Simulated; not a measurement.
# How the magnetic order of GdZn melts

GdZn in the cubic space group Pm3̄m, a = 3.618 Å. Classical Heisenberg spins (512 of them), simulated by Monte Carlo with exchange couplings computed with PBEsol with a Hubbard term (U − J = 6.0 eV on Gd, a chosen value on which the result depends).

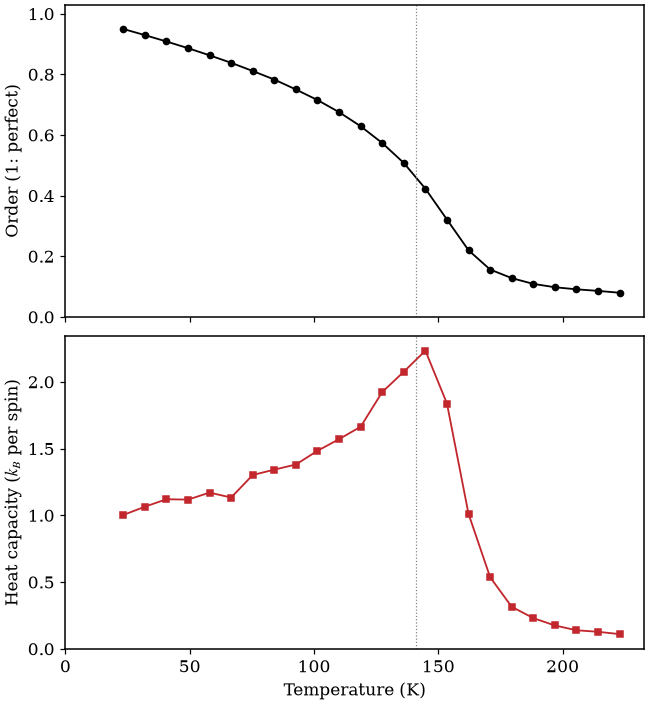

The heat capacity peaks near 141 K, where the ferromagnetic order breaks down; the grid of temperatures makes this uncertain by some 9 K. Mean-field theory with the same couplings puts the transition at 179 K, about 30 % higher, because it leaves out the fluctuations of neighbouring spins. Couplings and temperature belong to the order that was computed; the real material may order differently. Above the peak a little order remains because the simulated piece of crystal is finite, and the scatter of the points is statistical. Towards low temperature the heat capacity tends to one k_B per spin, not to zero: the spins are classical vectors.

The run (SCF, exchange couplings and bands, from a saved state, PBEsol+U, spin-polarised, GdZn, 2 atoms, k-mesh 12×12×12, cutoff 420 eV) took 2.2 min on 4 threads of Arm Neoverse V1, shared host. The earlier runs whose files it reads are not counted.
